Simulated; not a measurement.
# Collinear magnetic orders of Mn3ZnC

Aim: find out whether Mn3ZnC carries moments, and which collinear order costs least.

Calculated with an electronic-structure code; PBEsol; plane-wave spin-polarised DFT, collinear, default PAW files, self-consistent single point.

### Step 1. Set-up

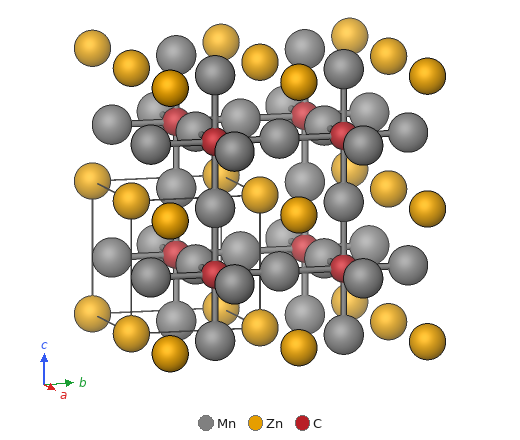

The starting structure, seen slightly off an axis (manganese grey, zinc orange, carbon red). 2×2×2 cells are drawn. Some periodic images of atoms are drawn too.

### Step 2. Start 1: ferro +++

A self-consistent run from these starting moments shows which magnetic state they lead to.

All moments start parallel, the simplest order.

Input file input.yaml:

```yaml
crystal:
  lattice:
    - [3.875537, 0.0, 0.0]
    - [0.0, 3.875537, 0.0]
    - [0.0, 0.0, 3.875537]
  atoms:
    - { symbol: Mn, position: [0.0, 0.5, 0.5], spin: 3.5 }
    - { symbol: Mn, position: [0.5, 0.5, 0.0], spin: 3.5 }
    - { symbol: Mn, position: [0.5, 0.0, 0.5], spin: 3.5 }
    - { symbol: Zn, position: [0.0, 0.0, 0.0] }
    - { symbol: C, position: [0.5, 0.5, 0.5] }
magnetization:
  spin_polarized: true
kpoints:
  mp_grid: { grid: [10, 10, 10] }
hamiltonian:
  xc: pbesol
scf:
  occupations: { method: fermi_dirac, width: 0.15 }
  lower_state_search: "off"
checkpoint:
  write: ground.run
  compress: false
  write_wavefunctions: false
  write_every: 100000
```

The run is started by

```
$ dft run input.yaml --threads 4 --pin off --max-ram 15360MiB --backend cpu --events-out ev --progress --plain --runs-dir out
```

Numbers of over 12 decimals in the logs are rounded to 6 here.

Output:

```text
band count auto-derived: 44 (N_el = 61.0; filled up to band 31; 43 by the electrons, moments and atoms)
Engine: dft, aarch64-unknown-linux-gnu
Pseudopotentials: kind: paw
Pseudopotential: Mn, paw, valence charge 15, recommended cutoff 420 eV (normal), Mn.paw
Pseudopotential: Zn, paw, valence charge 12, recommended cutoff 420 eV (normal), Zn.paw
Pseudopotential: C, paw, valence charge 4, recommended cutoff 420 eV (normal), C.paw
Functional definition: PBEsol
  exchange = pbesol_x
  correlation = pbesol_c
Crystal: 5 atoms, lattice volume = 58.210 Å³
Basis set: ecut = 420 eV, 1141 PW (Γ)
Bands: 44, of which v1, the nominal top of the filled ones, is band 31 counted from 1 (30 counted from 0)
Symmetry: 48 space group operations
Space group: Pm-3m (ITA 221), of the structure as read, at distance tolerance 3.9e-5 Å
Magnetic group: BNS 221.92 (UNI 1594), of the structure as read, at distance tolerance 3.9e-5 Å
k-points: 56 of 1000
Non-local potential: Mn, projectors of the file, l = 0: 3, l = 1: 2, l = 2: 3, l = 3: 1
Non-local potential: Zn, projectors of the file, l = 0: 2, l = 1: 2, l = 2: 3, l = 3: 1
Non-local potential: C, projectors of the file, l = 0: 2, l = 1: 2, l = 2: 1
PAW form: soft (Blöchl's): semilocal exchange-correlation on the pseudo side does not see the compensation charge
PAW frozen core: Mn, regenerated for the run's functional, and the local potential with it (the file was generated under x = pbe(κ = 0.804, μ = 0.219515), c = pbe(β = 0.066725))
PAW frozen core: Zn, regenerated for the run's functional, and the local potential with it (the file was generated under x = pbe(κ = 0.804, μ = 0.219515), c = pbe(β = 0.066725))
PAW frozen core: C, regenerated for the run's functional, and the local potential with it (the file was generated under x = pbe(κ = 0.804, μ = 0.219515), c = pbe(β = 0.066725))
PAW one-centre angular grid: Mn, 590 points (default); XC on 64 Gauss nodes
PAW one-centre angular grid: Zn, 590 points (default); XC on 64 Gauss nodes
PAW one-centre angular grid: C, 110 points (default); XC on 64 Gauss nodes
Initial density: superposition of atomic densities (chi_scale 0.1, normalization cell, long waves kept (reshape's long-wave potential 0.01 eV rms))
Starting moments: Σ|m| = 10.5 μB on 3 of 5 sites
Initial wavefunctions: pseudopotential atomic-orbital guess
Functional: x = pbesol(κ = 0.804, μ = 0.123457), c = pbesol(β = 0.046)
SCF iter   1: F=—  HF=-15135.010990 eV  |F-HF|=—  |Δ(HF+E_count)|=         —  Δρ=5.98e-2 (↑4.43e-2 ↓5.98e-2)  dr2=6.13e0  dr2_m=7.28e-1  M=8.372 μB ∫|m|=8.915 μB  β_m=0.30  ethr=3.10e-3  ⟨swp⟩=6.5  Hψ=17115  notcnv=0  defer=4
preconditioner: auto → Kerker (q_TF=auto, 2.750 Å⁻¹)  [metal: Δε(μ)=0.018 eV  Ē_g=8.826 eV  σ=0.150 eV  W_gap=0.03  n_scr=18 (ndim 8)  ℏωp=29.6 eV  f_vac=0.000  D(μ)=3.95/eV (n_scr^D=32)]
spin=Collinear: Kerker preconditioning applied to the charge; magnetization (m = ρ↑ − ρ↓) channel mixes plain (no charge-response kernel on spin).
SCF iter   2: F=—  HF=-15134.298701 eV  |F-HF|=—  |Δ(HF+E_count)|=   7.12e-1  Δρ=4.55e-2 (↑4.03e-2 ↓4.55e-2)  dr2=2.29e0  dr2_m=7.74e-1  M=8.146 μB ∫|m|=8.796 μB  β_m=0.30  ethr=3.10e-3  ⟨swp⟩=2.0  Hψ=8859  notcnv=0  defer=225
Mixer restart at iter 2: flushing history
spin-set hold released at iteration 2 (the charge has settled, or the pull on large starting moments outlasts its swing): the magnetisation degrees of freedom join the quasi-Newton model from the next iteration; the mixer history was flushed
SCF iter   3: F=—  HF=-15134.139421 eV  |F-HF|=—  |Δ(HF+E_count)|=   1.59e-1  Δρ=3.81e-2 (↑3.46e-2 ↓3.81e-2)  dr2=1.18e0  dr2_m=6.05e-1  M=7.847 μB ∫|m|=8.560 μB  β_m=0.52  ethr=3.10e-3  ⟨swp⟩=2.0  Hψ=6209  notcnv=0  defer=227
SCF iter   4: F=—  HF=-15134.054356 eV  |F-HF|=—  |Δ(HF+E_count)|=   8.51e-2  Δρ=1.69e-2 (↑1.69e-2 ↓1.31e-2)  dr2=9.11e-2  dr2_m=1.10e-1  M=7.072 μB ∫|m|=7.868 μB  β_m=0.76  ethr=1.94e-3  ⟨swp⟩=2.2  Hψ=6831  notcnv=0  defer=229
SCF iter   5: F=—  HF=-15134.077212 eV  |F-HF|=—  |Δ(HF+E_count)|=   2.29e-2  Δρ=5.72e-3 (↑2.85e-3 ↓5.72e-3)  dr2=2.20e-2  dr2_m=2.44e-3  M=6.683 μB ∫|m|=7.438 μB  β_m=0.70  ethr=1.49e-4  ⟨swp⟩=2.2  Hψ=9612  notcnv=0  defer=221
SCF iter   6: F=—  HF=-15134.072825 eV  |F-HF|=—  |Δ(HF+E_count)|=   4.39e-3  Δρ=4.39e-3 (↑4.39e-3 ↓1.64e-3)  dr2=4.53e-3  dr2_m=4.41e-3  M=6.629 μB ∫|m|=7.362 μB  β_m=0.79  ethr=3.61e-5  ⟨swp⟩=2.1  Hψ=8198  notcnv=0  defer=221
SCF iter   7: F=—  HF=-15134.073248 eV  |F-HF|=—  |Δ(HF+E_count)|=   4.23e-4  Δρ=1.08e-3 (↑9.75e-4 ↓1.08e-3)  dr2=2.78e-4  dr2_m=4.84e-4  M=6.564 μB ∫|m|=7.269 μB  β_m=0.89  ethr=7.42e-6  ⟨swp⟩=2.7  Hψ=7771  notcnv=0  defer=221
SCF iter   8: F=—  HF=-15134.073521 eV  |F-HF|=—  |Δ(HF+E_count)|=   2.72e-4  Δρ=7.85e-4 (↑7.85e-4 ↓4.40e-4)  dr2=1.18e-4  dr2_m=1.88e-4  M=6.540 μB ∫|m|=7.235 μB  β_m=0.95  ethr=4.55e-7  ⟨swp⟩=2.0  Hψ=6725  notcnv=0  defer=218
SCF iter   9: F=—  HF=-15134.073673 eV  |F-HF|=—  |Δ(HF+E_count)|=   1.53e-4  Δρ=4.23e-4 (↑3.27e-4 ↓4.23e-4)  dr2=1.81e-4  dr2_m=2.73e-6  M=6.520 μB ∫|m|=7.209 μB  β_m=0.72  ethr=1.94e-7  ⟨swp⟩=2.5  Hψ=9069  notcnv=0  defer=218
SCF iter  10: F=—  HF=-15134.073590 eV  |F-HF|=—  |Δ(HF+E_count)|=   8.32e-5  Δρ=2.07e-4 (↑2.07e-4 ↓5.76e-5)  dr2=2.90e-5  dr2_m=5.17e-6  M=6.513 μB ∫|m|=7.201 μB  β_m=0.79  ethr=1.94e-7  ⟨swp⟩=2.0  Hψ=7270  notcnv=0  defer=216
SCF iter  11: F=—  HF=-15134.073587 eV  |F-HF|=—  |Δ(HF+E_count)|=   3.34e-6  Δρ=4.92e-5 (↑4.92e-5 ↓2.82e-5)  dr2=3.04e-6  dr2_m=2.17e-7  M=6.511 μB ∫|m|=7.198 μB  β_m=0.89  ethr=4.75e-8  ⟨swp⟩=1.7  Hψ=5762  notcnv=0  defer=216
SCF iter  12: F=—  HF=-15134.073586 eV  |F-HF|=—  |Δ(HF+E_count)|=   3.36e-7  Δρ=1.73e-5 (↑1.73e-5 ↓9.14e-6)  dr2=2.07e-7  dr2_m=2.79e-8  M=6.510 μB ∫|m|=7.197 μB  β_m=0.95  ethr=4.99e-9  ⟨swp⟩=2.2  Hψ=5824  notcnv=0  defer=216
SCF iter  13: F=-15134.073586 eV  HF=-15134.073586 eV  |F-HF|=2.02e-9  |Δ(HF+E_count)|=   3.82e-8  Δρ=2.14e-6 (↑2.14e-6 ↓1.35e-6)  dr2=5.16e-9  dr2_m=4.78e-10  M=6.511 μB ∫|m|=7.197 μB  ethr=1.64e-10  ⟨swp⟩=3.0  Hψ=11074  notcnv=0
SCF 1 converged in 13 iterations: F = -15134.073586 eV  dr2 = 5.16e-9
  greatest PAW one-centre occupation: 1.001 electrons in one spin orbital (limit 2), on the Mn atom at site 0 (counted from 0), in its partial waves of l = 1
SCF converged after 13 iterations
Magnetization: 6.5105 μB (33.7553 up, 27.2447 down)
Absolute magnetization: 7.1971 μB (∫|ρ↑−ρ↓|, with the PAW one-centre terms)
Spin contamination: 0.1249 ħ² per cell (⟨S²⟩ above its minimum at these occupations)
Per-site moments (μB) at R_I (Å): [(1.950134, 0.79932950625), (1.950134, 0.79932950625), (1.950134, 0.79932950625), (-0.065322, 1.130423), (-0.156887, 0.79932950625)]
Free energy (F): -15134.073586 eV
Harris-Foulkes:  -15134.073586 eV  (|F-HF|=2.02e-9)
Internal energy: -15133.766216 eV  (E = F + TS)
E sigma→0 (E₀):  -15133.919901 eV
Entropy (-TS):   -0.307371 eV (-61.474 meV/atom)
Fermi energy:    15.005411 eV
--- Per-component energies (eV) ---
  E_band       = -576.615091
  E_kinetic    = 1138.661078
  E_local      = -7125.975776  (includes V_loc(G=0)·N_el)
  E_nonlocal   = 1366.068328
  E_hartree    = 2941.601322
  E_xc         = -524.809829
  E_vxc        = -550.823723  (∫ρ·V_xc dr)
  E_paw        = -5692.443241  (= ΣΔE_a)
  E_vpaw       = -1287.751297  (= ΣTr[D̂ρ^β])
  E_aug_tail   = -0.000334  (compensation charges beyond the density's cutoff)
  E_ewald      = -7238.195171
  E_core_change = 1.327406  (= ΣΔE_core)
  E_smearing   = -0.307371  (= −TS)
  E_closure    = 0.000000  (closes the sum)
  Σ components = -15134.073586   (vs F -15134.073586, Δ=0.00e0)
```

Wall time 5.1 s (4 threads of Arm Neoverse V2, shared host); peak memory 0.5 GiB; 19 s of CPU time.

The column dr2 measures how far the density is from self-consistency, as an energy; F and HF (Harris–Foulkes) agree once it is small.

Site moment by atom:

```tsv
atom	site moment (μB)
Mn1	1.95
Mn2	1.95
Mn3	1.95
Zn4	-0.07
C5	-0.16
```

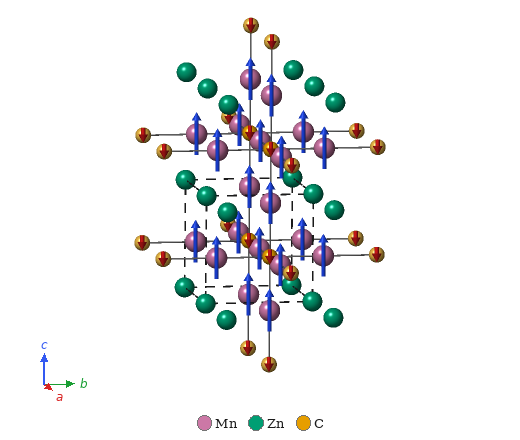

Site moment as arrows, the longest 1.95 μB. Up and down stand for the sign. Arrows give size and sign along the axis of quantisation, drawn up and down the page. Each arrow also spans its atom, so small moments look longer than they are. The two directions have two colours. 2×1×2 cells are drawn. Some periodic images of atoms are drawn too.

The run ends ferromagnetic, with moments up to 1.95 μB.

### Step 3. Order 2, typed as ferri ++−

Now an order with opposed moments, at the same cutoff and smearing.

Changes to input.yaml since step 2:

```diff
@@ -8,3 +8,3 @@
     - { symbol: Mn, position: [0.5, 0.5, 0.0], spin: 3.5 }
-    - { symbol: Mn, position: [0.5, 0.0, 0.5], spin: 3.5 }
+    - { symbol: Mn, position: [0.5, 0.0, 0.5], spin: -3.5 }
     - { symbol: Zn, position: [0.0, 0.0, 0.0] }
```

Output:

```text
[...]
Crystal: 5 atoms, lattice volume = 58.210 Å³
Basis set: ecut = 420 eV, 1141 PW (Γ)
Bands: 44, of which v1, the nominal top of the filled ones, is band 31 counted from 1 (30 counted from 0)
Symmetry: 16 space group operations
[...]
k-points: 126 of 1000
[...]
Starting moments: Σ|m| = 10.5 μB on 3 of 5 sites
[...]
SCF iter   1: F=—  HF=-15135.032819 eV  |F-HF|=—  |Δ(HF+E_count)|=         —  Δρ=5.68e-2 (↑4.82e-2 ↓5.68e-2)  dr2=7.33e0  dr2_m=6.36e-1  M=2.799 μB ∫|m|=8.934 μB  β_m=0.30  ethr=3.10e-3  ⟨swp⟩=6.0  Hψ=38015  notcnv=0  defer=120
[...]
SCF iter  19: F=-15133.912931 eV  HF=-15133.912931 eV  |F-HF|=2.84e-9  |Δ(HF+E_count)|=   9.75e-9  Δρ=2.61e-6 (↑1.83e-6 ↓2.61e-6)  dr2=4.65e-9  dr2_m=1.30e-9  M=1.085 μB ∫|m|=6.150 μB  ethr=8.76e-11  ⟨swp⟩=1.2  Hψ=24724  notcnv=0
SCF 1 converged in 19 iterations: F = -15133.912931 eV  dr2 = 4.65e-9
[...]
SCF converged after 19 iterations
an eigenvalue changed by more than its tolerance at an iteration that met the thresholds in force, so the SCF went on 1 time: the last check found none over its tolerance
Magnetization: 1.0849 μB (31.0425 up, 29.9575 down)
Absolute magnetization: 6.1580 μB (∫|ρ↑−ρ↓|, with the PAW one-centre terms)
[...]
Per-site moments (μB) at R_I (Å): [(1.504133, 0.79932950625), (1.504133, 0.79932950625), (-2.006134, 0.79932950625), (-0.019727, 1.130423), (-0.029318, 0.79932950625)]
Free energy (F): -15133.912931 eV
[...]
Internal energy: -15133.531900 eV  (E = F + TS)
E sigma→0 (E₀):  -15133.722416 eV
Entropy (-TS):   -0.381031 eV (-76.206 meV/atom)
Fermi energy:    14.968886 eV
[...]
```

Run time: 17 s. Hardware: 4 threads; peak memory 0.7 GiB.

Site moment by atom:

```tsv
atom	site moment (μB)
Mn1	1.50
Mn2	1.50
Mn3	-2.01
Zn4	-0.02
C5	-0.03
```

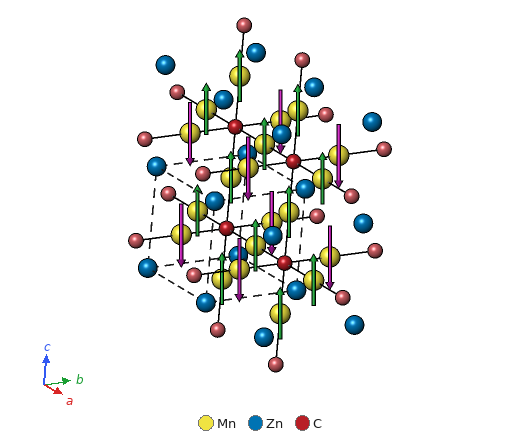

Site moment as arrows, the longest 2.01 μB. Up and down stand for the sign. Arrows give size and sign along the axis of quantisation, drawn up and down the page. The two directions have two colours. 2×1×2 cells are drawn. Some periodic images of atoms are drawn too.

The run ends ferrimagnetic, with moments up to 2.01 μB, 32.1 meV an atom above the first run in free energy.

### Step 4. Order 3, typed as antiferro q=(0,0,1/2) +−+−+−

Wavevectors q are in fractions of the reciprocal vectors of the first cell as typed.

This order needs a doubled cell of 10 atoms.

input.yaml, the sections that differ from step 3:

```yaml
crystal:
  lattice:
    - [3.875537, 0.0, 0.0]
    - [0.0, 3.875537, 0.0]
    - [0.0, 0.0, 7.751074]
  atoms:
    - { symbol: Mn, position: [0.0, 0.5, 0.25], spin: 3.5 }
    - { symbol: Mn, position: [0.0, 0.5, 0.75], spin: -3.5 }
    - { symbol: Mn, position: [0.5, 0.5, 0.0], spin: 3.5 }
    - { symbol: Mn, position: [0.5, 0.5, 0.5], spin: -3.5 }
    - { symbol: Mn, position: [0.5, 0.0, 0.25], spin: 3.5 }
    - { symbol: Mn, position: [0.5, 0.0, 0.75], spin: -3.5 }
    - { symbol: Zn, position: [0.0, 0.0, 0.0] }
    - { symbol: Zn, position: [0.0, 0.0, 0.5] }
    - { symbol: C, position: [0.5, 0.5, 0.25] }
    - { symbol: C, position: [0.5, 0.5, 0.75] }
kpoints:
  mp_grid: { grid: [10, 10, 5] }
# magnetization, hamiltonian, scf, checkpoint: as in step 3
```

Output:

```text
[...]
Crystal: 10 atoms, lattice volume = 116.419 Å³
Basis set: ecut = 420 eV, 2281 PW (Γ)
Bands: 87, of which v1, the nominal top of the filled ones, is band 61 counted from 1 (60 counted from 0)
Symmetry: 8 space group operations
[...]
k-points: 63 of 500 (time reversal used)
[...]
Starting moments: Σ|m| = 21 μB on 6 of 10 sites
[...]
Free energy (F): -30267.941882 eV
[...]
Internal energy: -30267.200983 eV  (E = F + TS)
E sigma→0 (E₀):  -30267.571432 eV
Entropy (-TS):   -0.740899 eV (-74.090 meV/atom)
Fermi energy:    14.963671 eV
[...]
[key lines of the parts left out:]
SCF converged after 18 iterations
Magnetization: 0.0000 μB (61.0000 up, 61.0000 down)
```

It took 29 s on 4 threads; peak memory 1 GiB; 1.9 min of CPU time.

Site moment by atom:

```tsv
atom	site moment (μB)
Mn1	1.82
Mn2	-1.82
Mn3	1.79
Mn4	-1.79
Mn5	1.82
Mn6	-1.82
Zn7	-0.02
Zn8	0.02
C9	-0.08
C10	0.08
```

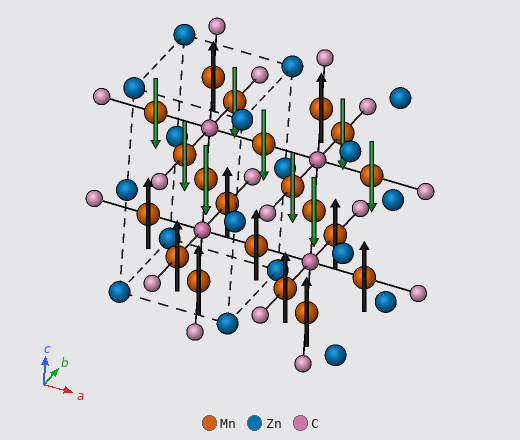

Site moment as arrows, the longest 1.82 μB. Up and down stand for the sign. Arrows give size and sign along the axis of quantisation, drawn up and down the page. The two directions have two colours. 2×1×1 cells are drawn. Some periodic images of atoms are drawn too.

The run ends antiferromagnetic, with moments up to 1.82 μB, 20.5 meV an atom above the first run in free energy.

### Step 5. Order 4, typed as antiferro q=(0,0,1/2) +−+−−+

A self-consistent run from these starting moments shows which magnetic state they lead to.

The cell is doubled to 10 atoms to hold this order.

Changes to input.yaml since step 4:

```diff
@@ -10,4 +10,4 @@
     - { symbol: Mn, position: [0.5, 0.5, 0.5], spin: -3.5 }
-    - { symbol: Mn, position: [0.5, 0.0, 0.25], spin: 3.5 }
-    - { symbol: Mn, position: [0.5, 0.0, 0.75], spin: -3.5 }
+    - { symbol: Mn, position: [0.5, 0.0, 0.25], spin: -3.5 }
+    - { symbol: Mn, position: [0.5, 0.0, 0.75], spin: 3.5 }
     - { symbol: Zn, position: [0.0, 0.0, 0.0] }
```

Output:

```text
[...]
Crystal: 10 atoms, lattice volume = 116.419 Å³
Basis set: ecut = 420 eV, 2281 PW (Γ)
Bands: 87, of which v1, the nominal top of the filled ones, is band 61 counted from 1 (60 counted from 0)
Symmetry: 8 space group operations
[...]
k-points: 63 of 500 (time reversal used)
[...]
Starting moments: Σ|m| = 21 μB on 6 of 10 sites
[...]
Free energy (F): -30267.937466 eV
[...]
Internal energy: -30267.251904 eV  (E = F + TS)
E sigma→0 (E₀):  -30267.594685 eV
Entropy (-TS):   -0.685562 eV (-68.556 meV/atom)
Fermi energy:    14.994752 eV
[...]
[key lines of the parts left out:]
SCF converged after 17 iterations
Magnetization: 0.0000 μB (61.0000 up, 61.0000 down)
```

Elapsed: 28 s, on 4 threads; peak memory 1 GiB; 1.8 min of CPU time.

The run ends antiferromagnetic, with moments up to 1.98 μB, 21.0 meV an atom above the first run in free energy.

(Part 1 of 2 ends here.)

[Logs and program files are shortened in this print: banners, set-up blocks, solver, clock and traceback lines can be left out without a mark of their own.]

[Logs are printed without paths, hosts, clocks, repeated set-up lines and the standing remarks that a program may print on its own settings, such as how far it seeks lower states.]

[Hosts, paths, dates, database ids (printed as entryN), source tags and the programs' standing remarks are cut or masked in the printed files.]

[Where a cell is said to come from a database of computed structures, the database is the Materials Project.]
